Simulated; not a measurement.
**KCl: single-point calculation**

System: KCl (Pm-3m, 2 atoms in the cell).
Method: DFT, PBE, plane waves, PAW, no spin polarisation.

The structure derives from an entry of the Crystallography Open Database.

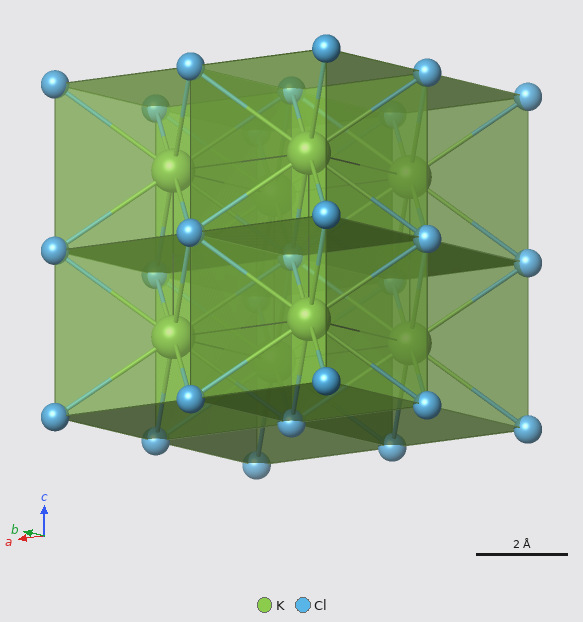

*The structure (polyhedral view of the cell of the calculation, seen at an oblique angle; polyhedra are completed across the faces of the cell).*

**The input**
```yaml
crystal:
  lattice:
    - [3.717468707, 0.0, 0.0]
    - [0.0, 3.717468707, 0.0]
    - [0.0, 0.0, 3.717468707]
  atoms:
    - { symbol: K, position: [0.0, 0.0, 0.0] }
    - { symbol: Cl, position: [0.5, 0.5, 0.5] }
basis:
  ecutwfc: 420
kpoints:
  mp_grid: { grid: [4, 4, 4] }
hamiltonian:
  xc: pbe
scf:
  occupations: { method: fixed }
output:
  forces: true
  stress: true
  eigenvalues: true
```

Run on 1 thread of Intel Xeon (Sapphire Rapids), 64 GiB of memory available, shared host.

Launch command:
```bash
dft run input.yaml --threads 1 --pin off --max-ram 2560MiB --backend cpu --events-out ev --progress --plain --runs-dir out
```

**Output**
```
Engine: dft, x86_64-unknown-linux-gnu
Pseudopotentials: kind: paw
Pseudopotential: K, paw, valence charge 9, recommended cutoff 420 eV (normal), K.paw
Pseudopotential: Cl, paw, valence charge 7, recommended cutoff 420 eV (normal), Cl.paw
Functional definition: PBE
  parameter kappa = 0.804
  parameter beta = 0.06672455060314922
  exchange = pbe_x(kappa = kappa, mu = beta*pi^2/3)
  correlation = pbe_c(beta = beta)
Crystal: 2 atoms, lattice volume = 51.374 Å³
Basis set: ecut = 420 eV, 1021 PW (Γ), exchange–correlation on 50×50×50 points (8 copies of the dense FFT grid, shifted against one another)
Bands: 12, of which v1, the nominal top of the filled ones, is band 8 counted from 1 (7 counted from 0)
Symmetry: 48 space group operations
Space group: Pm-3m (ITA 221), of the structure as read, at distance tolerance 3.7e-5 Å
k-points: 10 of 64
Non-local potential: K, projectors of the file, l = 0: 3, l = 1: 2, l = 2: 2
Non-local potential: Cl, projectors of the file, l = 0: 2, l = 1: 2, l = 2: 2
PAW form: soft (Blöchl's): semilocal exchange-correlation on the pseudo side does not see the compensation charge
PAW one-centre angular grid: K, 110 points (default); XC on 64 Gauss nodes
PAW one-centre angular grid: Cl, 110 points (default); XC on 64 Gauss nodes
Initial density: superposition of atomic densities (neutral atoms: chi_scale 0, normalization atom), corrected by the library's trained network
Initial wavefunctions: pseudopotential atomic-orbital guess
Functional: x = pbe(κ = 0.804, μ = 0.2195149727645171), c = pbe(β = 0.06672455060314922)
SCF iter   1: F=—  HF=-2621.035922 eV  |F-HF|=—  |Δ(HF+E_count)|=         —  Δρ=1.85e-4  dr2=1.37e-5  ethr=1.77e-3  ⟨swp⟩=4.5  Hψ=648  notcnv=0  defer=15
preconditioner: auto → none  [insulator: Δε(μ)=5.219 eV  Ē_g=15.480 eV  n_scr=6 (ndim 8)  ℏωp=19.4 eV  f_vac=0.000  ε∞_Penn≈2.6]
SCF iter   2: F=—  HF=-2621.035644 eV  |F-HF|=—  |Δ(HF+E_count)|=   2.78e-4  Δρ=3.49e-4  dr2=9.33e-5  ethr=8.57e-8  ⟨swp⟩=3.4  Hψ=338  notcnv=0  defer=16
SCF iter   3: F=—  HF=-2621.035617 eV  |F-HF|=—  |Δ(HF+E_count)|=   2.76e-5  Δρ=1.57e-4  dr2=1.77e-5  ethr=8.57e-8  ⟨swp⟩=2.0  Hψ=190  notcnv=0  defer=16
SCF iter   4: F=—  HF=-2621.035611 eV  |F-HF|=—  |Δ(HF+E_count)|=   5.46e-6  Δρ=2.48e-5  dr2=2.50e-7  ethr=8.57e-8  ⟨swp⟩=2.0  Hψ=190  notcnv=0  defer=18
SCF iter   5: F=—  HF=-2621.035611 eV  |F-HF|=—  |Δ(HF+E_count)|=   1.71e-7  Δρ=2.57e-5  dr2=4.46e-7  ethr=1.57e-9  ⟨swp⟩=2.6  Hψ=189  notcnv=0  defer=18
SCF iter   6: F=-2621.035611 eV  HF=-2621.035611 eV  |F-HF|=6.31e-8  |Δ(HF+E_count)|=   1.29e-7  Δρ=1.10e-5  dr2=8.05e-8  ethr=6.25e-10  ⟨swp⟩=6.5  Hψ=713  notcnv=0
SCF 1 converged in 6 iterations: F = -2621.035611 eV  dr2 = 8.05e-8
  greatest PAW one-centre occupation: 0.987 electrons in one spin orbital (limit 2), on the K atom at site 0 (counted from 0), in its partial waves of l = 0
```

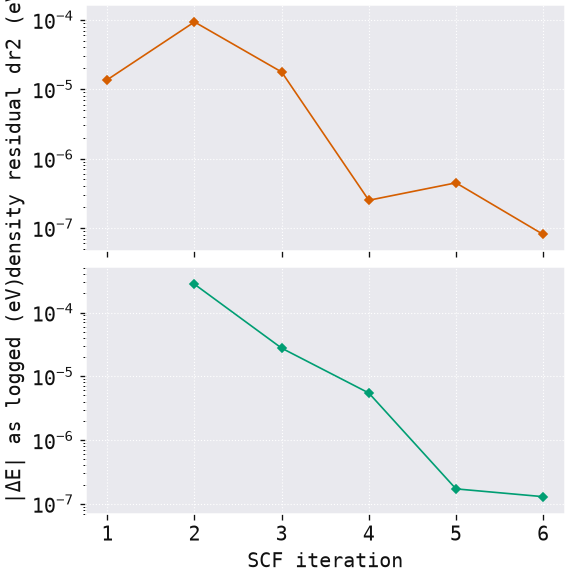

*Convergence of the self-consistent field: density residual dr2 and size of the energy change against the SCF iteration.*

The residual comes down, with one marked jump up, by a factor of about 7, at step 2.

```
SCF converged after 6 iterations
Free energy (F): -2621.035611 eV
Harris-Foulkes:  -2621.035611 eV  (|F-HF|=6.31e-8)
Internal energy: -2621.035611 eV  (E = F + TS)
E sigma→0 (E₀):  -2621.035611 eV
Fermi energy:    2.942510 eV
--- Per-component energies (eV) ---
  E_band       = -107.409160
  E_kinetic    = 416.985239
  E_local      = -717.455103  (includes V_loc(G=0)·N_el)
  E_nonlocal   = 41.109233
  E_hartree    = 233.193546
  E_xc         = -243.612925
  E_vxc        = -288.655075  (∫ρ·V_xc dr)
  E_paw        = -1441.189262  (= ΣΔE_a)
  E_vpaw       = -25.776930  (= ΣTr[D̂ρ^β])
  E_aug_tail   = 0.000086  (compensation charges beyond the density's cutoff)
  E_ewald      = -910.066426
  E_smearing   = -0.000000  (= −TS)
  E_closure    = 0.000000  (closes the sum)
  Σ components = -2621.035611   (vs F -2621.035611, Δ=0.00e0)
--- Forces (eV/Å), atoms counted from 1 ---
  atom   1  K      0.00000000     0.00000000    -0.00000000
  atom   2  Cl     0.00000000    -0.00000000    -0.00000000
  max |Σ_I F_I| component: 5.52e-30 eV/Å
--- Stress (GPa, compression-positive) ---
        2.223642       0.000000       0.000000
       -0.000000       2.223642       0.000000
        0.000000      -0.000000       2.223642
  P = ⅓ Tr σ = 2.2236 GPa (22.236 kbar)
--- Band table (eV; the first three rows and the last of 10) ---
  k-point 0: bands = ["-24.9617", "-9.8164", "-8.3273", "-8.3273", "-8.3273", "2.7220", "2.7220", "2.7220", "8.1730", "9.4011", "9.4011", "13.7445"]
  k-point 1: bands = ["-24.9472", "-9.9171", "-8.3056", "-8.3056", "-8.2484", "1.7012", "2.7048", "2.7048", "9.4574", "9.9363", "10.6852", "13.6158"]
  k-point 2: bands = ["-24.9327", "-10.0226", "-8.2837", "-8.2837", "-8.1533", "0.9195", "2.6856", "2.6856", "10.8992", "11.1212", "11.7318", "13.0116"]
  k-point 9: bands = ["-24.8816", "-9.3037", "-8.5486", "-8.5486", "-8.5486", "1.3916", "1.3916", "1.3916", "12.0150", "12.0150", "12.0150", "13.2191"]
```

**Results in brief**

- outcome: converged
- space group (tolerance 0.01 Å): Pm-3m (221)
- electrons treated: 16
- free energy: −2621.0356 eV
- Fermi energy: 2.943 eV
- gap on the k-point mesh: 5.23 eV
- pressure: 2.22 GPa
- largest force (length of the vector): under 0.001 eV/Å
- wall time: 0.51 s
- peak memory: 0.32 GiB

**Notes**

Settings chosen away from the usual ones: volume x 0.91. These settings are looser than, or depart from, a standard set-up, so the numbers are not reference values for this system.
